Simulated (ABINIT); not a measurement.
# Ag3SI (Pm-3m): one start, several treatments of the self-energy

How much does the gap of Ag3SI (Pm-3m) depend on the approximation to the self-energy?

Main program and level: ABINIT 10.8.3; PBEsol and many-body steps on it, plane waves.

### 1. The structure

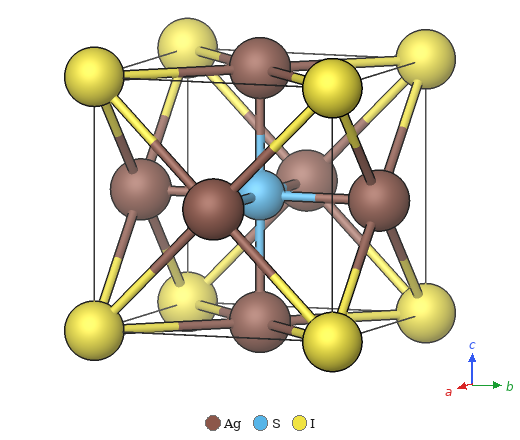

The starting structure, seen slightly off an axis (silver brown, sulfur blue, iodine yellow). Some periodic images of atoms are drawn too.

The cell and positions come from the Crystallography Open Database and are kept as given unless a step says otherwise. Spin-orbit coupling is left out unless a step names it.

### 2. Empty states on the mesh, 2×2×2 mesh, 246 bands

This step: ABINIT 10.8.3; DFT, PBEsol, plane waves, norm-conserving pseudopotentials.

The sums over transitions need many empty states on a uniform mesh; this step solves for them.

run.abi

```
acell 3*1.0 Angstrom
rprim 
  4.890000000000 0.000000000000 0.000000000000
  0.000000000000 4.890000000000 0.000000000000
  0.000000000000 0.000000000000 4.890000000000
ntypat 3
znucl 47 16 53
natom 5
typat 1 1 1 2 3
xred 
  0.500000000000 0.500000000000 0.000000000000
  0.000000000000 0.500000000000 0.500000000000
  0.500000000000 0.000000000000 0.500000000000
  0.500000000000 0.500000000000 0.500000000000
  0.000000000000 0.000000000000 0.000000000000
pp_dirpath "pseudos"
pseudos "Ag.upf, S.upf, I.upf"
ecut 37
ngkpt 2 2 2
nshiftk 1
shiftk 0 0 0
kptopt 1
chksymbreak 0
iscf -2
irdden 1
istwfk *1
nband 246
nbdbuf 22
tolwfr 1e-09
nstep 60
prtvol 0
indata_prefix "in"
outdata_prefix "out"
tmpdata_prefix "tmp"
```

Run with:

```sh
$ OMP_NUM_THREADS=1 mpirun -n 4 abinit run.abi > log
```

Numbers of over 12 decimals in the logs are rounded to 6 here.

What it wrote:

```text
.Version 10.8.3 of ABINIT. v10.8.2 released Aug 2026.

 Symmetries : space group Pm -3 m (#221); Bravais cP (primitive cubic)
[... echo of the input left out ...]
== DATASET  1 ==================================================================
-   mpi_nproc: 4, omp_nthreads: 1 (-1 if OMP is not activated)

--- !DatasetInfo
iteration_state: {dtset: 1, }
dimensions: {natom: 5, nkpt: 4, mband: 246, nsppol: 1, nspinor: 1, nspden: 1, mpw: 8480, }
cutoff_energies: {ecut:  37.0, pawecutdg:  -1.0, }
[...]
2.86678    2.87467    2.87467    2.91904    2.95261    2.95261    2.95261    2.96582
   2.96582    2.96582    2.98734    2.98735    2.98736    2.99350    2.99350    2.99352
   3.02311    3.02317    3.02333    3.05932    3.06008    3.06025
 prteigrs : prtvol=0 or 1, do not print more k-points.

== END DATASET(S) ==============================================================
================================================================================

 -outvars: echo values of variables after computation  --------
            nband         246
             nkpt           4
          spgroup         221
 [... the other variables as echoed above ...]

 Calculation completed.
```

The job ended after 3.5 min (4 MPI ranks of Intel Xeon Platinum 8175M at 2.50GHz (Skylake/Cascade Lake), shared host; peak memory 0.58 GiB).

Numbers from this step:

```yaml
gap: 0.6743 eV
k_of_the_valence_top: 0.5, 0.5, 0
k_of_the_conduction_bottom: 0, 0, 0
least_direct_gap: 0.9045 eV
k_points_computed: 4
lowest_point_of_the_top_converged_band_above_the_valence_top: 72.2383 eV
```

On this mesh the gap is 0.674 eV.

The density comes from a self-consistent run that is not shown.

### 3. Screening, 2×2×2 mesh, 112 bands, screening to 114.3 eV

The RPA dielectric matrix is built and inverted for each q.

This step: RPA screening on PBEsol, plane waves, norm-conserving pseudopotentials.

run.abi: that of step 2 with these lines changed.

```diff
@@ -23,10 +23,11 @@
 chksymbreak 0
-iscf -2
-irdden 1
 istwfk *1
-nband 246
-nbdbuf 22
-tolwfr 1e-09
-nstep 60
-prtvol 0
+occopt 1
+irdwfk 1
+optdriver 3
+nband 112
+ecuteps 4.2
+inclvkb 2
+awtr 1
+symchi 1
 indata_prefix "in"
```

What it wrote:

```text
.Version 10.8.3 of ABINIT. v10.8.2 released Aug 2026.

 Symmetries : space group Pm -3 m (#221); Bravais cP (primitive cubic)
[... echo of the input left out ...]
== DATASET  1 ==================================================================
-   mpi_nproc: 4, omp_nthreads: 1 (-1 if OMP is not activated)

--- !DatasetInfo
iteration_state: {dtset: 1, }
dimensions: {natom: 5, nkpt: 4, mband: 112, nsppol: 1, nspinor: 1, nspden: 1, mpw: 8480, }
cutoff_energies: {ecut:  37.0, pawecutdg:  -1.0, }
electrons: {nelect:   7.00000000E+01, charge:   0.00000000E+00, occopt:   1.00000000E+00, tsmear:   1.00000000E-02, }

 SCREENING: Calculation of the susceptibility and dielectric matrices

 Based on a program developped by R.W. Godby, V. Olevano, G. Onida, and L. Reining.
 Incorporated in ABINIT by V. Olevano, G.-M. Rignanese, and M. Torrent.
.Using double precision arithmetic ; gwpc =  8

[... cell and pseudopotentials left out ...]
--------------------------------------------------------------------------------

 ==== K-mesh for the wavefunctions ====
 Number of points in the irreducible wedge :     4
[... list of points left out ...]
 Together with 48 symmetry operations and time-reversal symmetry
 yields     8 points in the full Brillouin Zone.

 ==== Q-mesh for the screening function ====
 Number of points in the irreducible wedge :     4
[... list of points left out ...]
 Together with 48 symmetry operations and time-reversal symmetry
 yields     8 points in the full Brillouin Zone.

 setmesh: FFT mesh size selected  =    36x   36x   36
          total number of points  =        46656

 vcoul_init : cutoff-mode = AUXILIARY_FUNCTION
 q-points for optical limit:   1
     1)      0.000010    0.000020    0.000030

- screening: taking advantage of time-reversal symmetry
- Maximum band index for partially occupied states nbvw = 35
- Remaining bands to be divided among processors   nbcw = 77
- Number of bands treated by each node ~19

 Number of electrons calculated from density =   70.0000; Expected =   70.0000
 average of density, n =  0.088710
 r_s =    1.3910
 omega_plasma =   28.7305 [eV]

 calculating chi0 at frequencies [eV] :
  1    0.000000E+00    0.000000E+00
  2    0.000000E+00    2.873049E+01

--------------------------------------------------------------------------------
  q-point number  1        q = ( 0.000000, 0.000000, 0.000000) [r.l.u.]
--------------------------------------------------------------------------------
[... chi0 elements left out ...]
 For q-point:  0.000010 0.000020 0.000030
  dielectric constant =  22.4745
  dielectric constant without local fields =  24.0679

  Average fulfillment of the sum rule on Im[epsilon] for q-point    1 :     38.99  [%]
[... wings left out ...]
  q-point number  2        q = ( 0.500000, 0.000000, 0.000000) [r.l.u.]
--------------------------------------------------------------------------------
[... chi0 elements left out ...]
  Average fulfillment of the sum rule on Im[epsilon] for q-point    2 :     46.02  [%]

 [... 2 further q-points ...]
```

The job ended after 60 s (4 MPI ranks; peak memory 1.2 GiB; 4 min of CPU time).

This step gave:

```yaml
eps_infinity_with_local_fields_on_this_mesh_along_the_program_s_q_direction: 22.47
the_same_without_local_fields: 24.07
plasma_frequency: 28.73 eV
plane_waves_in_the_screening_matrix: 341
```

Local fields lower ε∞ by 7 %. On a Γ-centred mesh this coarse the value itself is usually too large, while a short band sum pulls it down.

### 4. G0W0, Godby-Needs plasmon pole

The self-energy is evaluated for the states that the input lists, and the levels follow from it, in one-shot runs by the linearised quasiparticle equation.

This step: G0W0 on PBEsol, plane waves, norm-conserving pseudopotentials.

run.abi: that of step 3 with these lines changed.

```diff
@@ -26,8 +26,17 @@
 irdwfk 1
-optdriver 3
+optdriver 4
 nband 112
+gwcalctyp 0
+ecutsigx 37
+symsigma 1
+nkptgw 2
+kptgw 
+  0.5000000000 0.5000000000 0.0000000000
+  0.0000000000 0.0000000000 0.0000000000
+bdgw 
+  34 37
+  33 38
 ecuteps 4.2
-inclvkb 2
-awtr 1
-symchi 1
+irdscr 1
+ppmodel 1
 indata_prefix "in"
```

What it wrote:

```text
.Version 10.8.3 of ABINIT. v10.8.2 released Aug 2026.

 Symmetries : space group Pm -3 m (#221); Bravais cP (primitive cubic)
[... echo of the input left out ...]
== DATASET  1 ==================================================================
-   mpi_nproc: 4, omp_nthreads: 1 (-1 if OMP is not activated)

--- !DatasetInfo
iteration_state: {dtset: 1, }
dimensions: {natom: 5, nkpt: 4, mband: 112, nsppol: 1, nspinor: 1, nspden: 1, mpw: 8480, }
cutoff_energies: {ecut:  37.0, pawecutdg:  -1.0, }
electrons: {nelect:   7.00000000E+01, charge:   0.00000000E+00, occopt:   1.00000000E+00, tsmear:   1.00000000E-02, }

 SIGMA: Calculation of the GW corrections

 Based on a program developped by R.W. Godby, V. Olevano, G. Onida, and L. Reining.
 Incorporated in ABINIT by V. Olevano, G.-M. Rignanese, and M. Torrent.
.Using double precision arithmetic ; gwpc =  8

[... cell and pseudopotentials left out ...]
--------------------------------------------------------------------------------

 ==== K-mesh for the wavefunctions ====
 Number of points in the irreducible wedge :     4
[... list of points left out ...]
 Together with 48 symmetry operations and time-reversal symmetry
 yields     8 points in the full Brillouin Zone.

 ==== Q-mesh for screening function ====
 Number of points in the irreducible wedge :     4
[... list of points left out ...]
 Together with 48 symmetry operations and time-reversal symmetry
 yields     8 points in the full Brillouin Zone.

 vcoul_init : cutoff-mode = AUXILIARY_FUNCTION
 q-points for optical limit:   1
     1)      0.000010    0.000020    0.000030
 setmesh: FFT mesh size selected  =    54x   54x   54
          total number of points  =       157464

 Number of electrons calculated from density =   70.0000; Expected =   70.0000
 average of density, n =  0.088710
 r_s =    1.3910
 omega_plasma =   28.7305 [eV]

 === KS Band Gaps ===
  >>>> For spin  1
   Minimum direct gap =   0.9045 [eV], located at k-point      :   0.5000  0.5000  0.0000
   Fundamental gap    =   0.6742 [eV], Top of valence bands at :   0.5000  0.5000  0.0000
                                       Bottom of conduction at :   0.0000  0.0000  0.0000
 SIGMA fundamental parameters:
 PLASMON POLE MODEL  1
 number of plane-waves for SigmaX                 8409
 number of plane-waves for SigmaC and W            341
 number of plane-waves for wavefunctions          8409
 number of bands                                   112
 number of independent spin polarizations            1
 number of spinorial components                      1
 number of k-points in IBZ                           4
 number of q-points in IBZ                           4
 number of symmetry operations                      48
 number of k-points in BZ                            8
 number of q-points in BZ                            8
 number of frequencies for dSigma/dE                 9
 frequency step for dSigma/dE [eV]                0.25
 number of omega for Sigma on real axis              0
 max omega for Sigma on real axis  [eV]           0.00
 zcut for avoiding poles [eV]                     0.10

 EPSILON^-1 parameters (SCR file):
 dimension of the eps^-1 matrix on file            341
 dimension of the eps^-1 matrix used               341
 number of plane-waves for wavefunctions          8409
 number of bands                                   112
 number of q-points in IBZ                           4
 number of frequencies                               2
 number of real frequencies                          1
 number of imag frequencies                          1

 matrix elements of self-energy operator (all in [eV])

 Perturbative Calculation

--- !SelfEnergy_ee
iteration_state: {dtset: 1, }
kpoint     : [   0.500,    0.500,    0.000, ]
spin       : 1
KS_gap     :    0.904
QP_gap     :    1.599
Delta_QP_KS:    0.694
data: !SigmaeeData |
     Band     E0 <VxcDFT>   SigX SigC(E0)      Z dSigC/dE  Sig(E)    E-E0       E
       34   5.745 -17.398 -20.387   3.080   0.790  -0.265 -17.326   0.072   5.817
       35   5.745 -17.398 -20.387   3.080   0.790  -0.265 -17.326   0.072   5.817
       36   6.650 -11.398  -6.791  -3.661   0.810  -0.235 -10.632   0.766   7.416
       37   7.605  -9.347  -5.307  -3.480   0.818  -0.222  -8.889   0.459   8.064

--- !SelfEnergy_ee
iteration_state: {dtset: 1, }
kpoint     : [   0.000,    0.000,    0.000, ]
spin       : 1
KS_gap     :    2.364
QP_gap     :    3.291
Delta_QP_KS:    0.927
data: !SigmaeeData |
     Band     E0 <VxcDFT>   SigX SigC(E0)      Z dSigC/dE  Sig(E)    E-E0       E
       33   4.056 -11.567 -14.342   2.582   0.791  -0.265 -11.719  -0.152   3.903
       34   4.056 -11.567 -14.342   2.582   0.791  -0.265 -11.719  -0.152   3.903
       35   4.056 -11.567 -14.342   2.582   0.791  -0.265 -11.719  -0.152   3.903
       36   6.419 -15.054 -11.264  -2.822   0.800  -0.250 -14.279   0.775   7.194
       37   7.703 -12.962  -8.540  -3.428   0.809  -0.236 -12.157   0.805   8.508
       38   7.703 -12.962  -8.540  -3.428   0.809  -0.236 -12.157   0.805   8.508

== END DATASET(S) ==============================================================
================================================================================

 -outvars: echo values of variables after computation  --------
           etotal      0.0000000000E+00
            nband         112
             nkpt           4
          spgroup         221
 [... the other variables as echoed above ...]

 Calculation completed.
```

Wall time 24 s (4 MPI ranks); peak memory 1.2 GiB.

Numbers from this step:

```
G0W0 gap on the points computed              : 1.377 eV
starting gap on the mesh                     : 0.6743 eV
k of the valence top                         : 0.5, 0.5, 0
k of the conduction bottom                   : 0, 0, 0
Z at the valence top                         : 0.79
Z at the conduction bottom                   : 0.8
least direct G0W0 gap on the computed points : 1.599 eV
```

The gap on the mesh goes from 0.67 eV to 1.38 eV, a correction of +0.70 eV.

### 5. G0W0, von der Linden-Horsch plasmon pole

run.abi: that of step 4 with these lines changed.

```diff
@@ -40,3 +40,3 @@
 irdscr 1
-ppmodel 1
+ppmodel 3
 indata_prefix "in"
```

What it wrote:

```text
.Version 10.8.3 of ABINIT. v10.8.2 released Aug 2026.

 Symmetries : space group Pm -3 m (#221); Bravais cP (primitive cubic)
[... echo of the input left out ...]
== DATASET  1 ==================================================================
-   mpi_nproc: 4, omp_nthreads: 1 (-1 if OMP is not activated)

--- !DatasetInfo
iteration_state: {dtset: 1, }
dimensions: {natom: 5, nkpt: 4, mband: 112, nsppol: 1, nspinor: 1, nspden: 1, mpw: 8480, }
cutoff_energies: {ecut:  37.0, pawecutdg:  -1.0, }
electrons: {nelect:   7.00000000E+01, charge:   0.00000000E+00, occopt:   1.00000000E+00, tsmear:   1.00000000E-02, }

 SIGMA: Calculation of the GW corrections

 Based on a program developped by R.W. Godby, V. Olevano, G. Onida, and L. Reining.
 Incorporated in ABINIT by V. Olevano, G.-M. Rignanese, and M. Torrent.
.Using double precision arithmetic ; gwpc =  8

[... cell and pseudopotentials left out ...]
--------------------------------------------------------------------------------

 ==== K-mesh for the wavefunctions ====
 Number of points in the irreducible wedge :     4
[... list of points left out ...]
 Together with 48 symmetry operations and time-reversal symmetry
 yields     8 points in the full Brillouin Zone.

 ==== Q-mesh for screening function ====
 Number of points in the irreducible wedge :     4
[... list of points left out ...]
 Together with 48 symmetry operations and time-reversal symmetry
 yields     8 points in the full Brillouin Zone.

 vcoul_init : cutoff-mode = AUXILIARY_FUNCTION
 q-points for optical limit:   1
     1)      0.000010    0.000020    0.000030
 setmesh: FFT mesh size selected  =    54x   54x   54
          total number of points  =       157464

 Number of electrons calculated from density =   70.0000; Expected =   70.0000
[...]
number of omega for Sigma on real axis              0
 max omega for Sigma on real axis  [eV]           0.00
 zcut for avoiding poles [eV]                     0.10

 EPSILON^-1 parameters (SCR file):
 dimension of the eps^-1 matrix on file            341
 dimension of the eps^-1 matrix used               341
 number of plane-waves for wavefunctions          8409
 number of bands                                   112
 number of q-points in IBZ                           4
 number of frequencies                               2
 number of real frequencies                          1
 number of imag frequencies                          1

 matrix elements of self-energy operator (all in [eV])

 Perturbative Calculation

--- !SelfEnergy_ee
iteration_state: {dtset: 1, }
kpoint     : [   0.500,    0.500,    0.000, ]
spin       : 1
KS_gap     :    0.904
QP_gap     :    1.430
Delta_QP_KS:    0.526
data: !SigmaeeData |
     Band     E0 <VxcDFT>   SigX SigC(E0)      Z dSigC/dE  Sig(E)    E-E0       E
       34   5.745 -17.398 -20.387   2.946   0.856  -0.169 -17.435  -0.036   5.709
       35   5.745 -17.398 -20.387   2.946   0.856  -0.169 -17.435  -0.036   5.709
       36   6.650 -11.398  -6.791  -4.045   0.870  -0.150 -10.909   0.489   7.139
[...]
--- !SelfEnergy_ee
iteration_state: {dtset: 1, }
kpoint     : [   0.000,    0.000,    0.000, ]
spin       : 1
KS_gap     :    2.364
QP_gap     :    3.480
Delta_QP_KS:    1.116
data: !SigmaeeData |
     Band     E0 <VxcDFT>   SigX SigC(E0)      Z dSigC/dE  Sig(E)    E-E0       E
[...]
37   7.703 -12.962  -8.540  -3.719   0.871  -0.148 -12.350   0.612   8.315
       38   7.703 -12.962  -8.540  -3.719   0.871  -0.148 -12.350   0.612   8.315

== END DATASET(S) ==============================================================
================================================================================

 -outvars: echo values of variables after computation  --------
           etotal      0.0000000000E+00
            nband         112
             nkpt           4
          spgroup         221
 [... the other variables as echoed above ...]

 Calculation completed.
```

Wall time 18 s (4 MPI ranks); peak memory 1.2 GiB; 73 s of CPU time.

This step gave:

```yaml
g0w0_gap_on_the_points_computed: 1.343 eV
starting_gap_on_the_mesh: 0.6743 eV
k_of_the_valence_top: 0.5, 0.5, 0
k_of_the_conduction_bottom: 0, 0, 0
z_at_the_valence_top: 0.856
z_at_the_conduction_bottom: 0.862
least_direct_g0w0_gap_on_the_computed_points: 1.430 eV
```

Against G0W0 in ABINIT (2×2×2 mesh, 112 bands, screening to 114.3 eV, Godby-Needs plasmon pole), the gap moves by −0.034 eV.

(Continued in part 2 of 2.)

[Paths, hosts, dates, memory and timing lines, banners, echoed tables and standing remarks are left out of the program output.]

[Logs are printed without paths, hosts, clocks, repeated set-up lines and the standing remarks that a program may print on its own settings, such as how far it seeks lower states.]

[Runs of the session that timed out or met a known fault of the program may be left out.]

[Hosts, paths, dates, database ids (printed as entryN), source tags and the programs' standing remarks are cut or masked in the printed files.]

[G0W0 gaps are taken among the corrected bands and points alone; a level outside them can change the order at an edge.]

[Where the unnamed code stands beside ABINIT at settings called matched, ABINIT's density can come from a denser mesh and the files from another edition; pairs whose starting gaps differed by over 0.03 eV were left out, so agreement reads better than it is.]
